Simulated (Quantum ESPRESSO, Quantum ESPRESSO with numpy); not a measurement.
# MgS: Seebeck coefficient, 900 K against p-type doping, fitted and tested on a withheld row

System: MgS, 2 Mg and 2 S in the cell, space group P6_3mc. Cell as run: a = 3.984, b = 3.984, c = 6.356 Å, angles 90.0, 90.0, 120.0°, 4 atoms. From the study “MgS: band edges, effective masses and transport”.

Method: DFT LDA, scalar-relativistic, plane waves, GBRV ultrasoft pseudopotentials (Quantum ESPRESSO 7.5). Settings shared by all rows: cutoff 45 Ry. Semilocal functionals usually give gaps that are too small, and light masses that are too light along with them.

Mean of the diagonal.

Results; the value marked ? is withheld:

```tsv
p-type doping (cm⁻³)	Seebeck coefficient, 900 K (μV/K)
1.000e17	999.3
1.000e18	?
3.000e18	706.3
1.000e19	602.8
3.000e19	508.9
1.000e20	407.6
3.000e20	319.4
1.000e21	233.0
```

Q: Choose a law, fit it, and give the withheld Seebeck coefficient, 900 K (p-type doping = 1.000e18 cm⁻³).

**Law.** For a non-degenerate semiconductor the Seebeck coefficient moves by (k/e) ln 10 = 198 μV/K for each decade of carriers, a straight line in log10 n. Only rows with |S| over 200 μV/K (a picked bound, near the onset of degeneracy) and past any maximum of |S| are used. In symbols, S = c0 + c1 log10 n, with Seebeck coefficient, 900 K in μV/K.

**Fit.** Least squares on 7 rows: the means are 19.3473 for log10 n and 539.614 for the value; the sums about the means are Sxx = 10.8383 and Sxy = -2091.7. So c1 = Sxy/Sxx = -192.991 and c0 = 539.614 − c1 × 19.3473 = 4273.46.

```tsv
p-type doping (cm⁻³)	log10 n	computed	fit	computed − fit
1.000e17	17	999.3	992.61	6.69
3.000e18	18.477	706.3	707.57	-1.27
1.000e19	19	602.8	606.63	-3.83
3.000e19	19.477	508.9	514.57	-5.67
1.000e20	20	407.6	413.64	-6.04
3.000e20	20.477	319.4	321.58	-2.18
1.000e21	21	233.0	220.65	12.35
```

The slope is -193 μV/K a decade, 97 % of the non-degenerate 198.

**Prediction.** At p-type doping = 1.000e18 cm⁻³, log10 n = 18, so the law predicts 799.62 μV/K. The computed value is 800.9 μV/K, 1.28 above the prediction (0.2 % of it). The row lies between fitted rows, so this is an interpolation. The miss is smaller than the rms residual of the fit, 6.40.

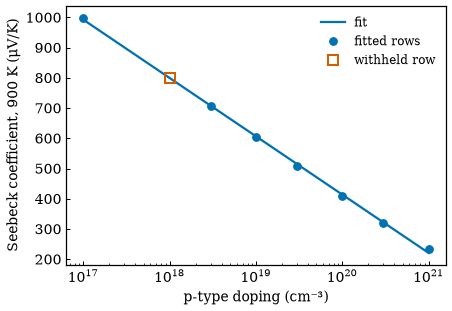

The rows, the fitted law and the withheld row.

Wall times in the study that this comes from, which may hold more runs than are used here (Quantum ESPRESSO's pw.x, LDA, MgS, 4 atoms, cutoff 45 Ry), all on 4 MPI ranks of Arm Neoverse V1, shared host:

| run | k-mesh | dense mesh | runs | wall time |
| --- | --- | --- | --- | --- |
| SCF | 6×6×4 | – | 2 | 8 to 13 s each |
| cell relaxation | 6×6×4 | – | 1 | 99 s |
| states at fixed density | 18×18×10 | 18×18×10 | 1 | 72 s |
| bands at fixed density | – | – | 4 | 8.4 to 55 s each |

Each time is that of one step. Some steps read the files of earlier runs, which need not all be listed here.

[Launcher and loader lines and one remark on files are left out of these logs.]

[Logs are printed without paths, hosts, clocks, repeated set-up lines and the standing remarks that a program may print on its own settings, such as how far it seeks lower states.]

[Hosts, paths, dates, database ids (printed as entryN), source tags and the programs' standing remarks are cut or masked in the printed files.]
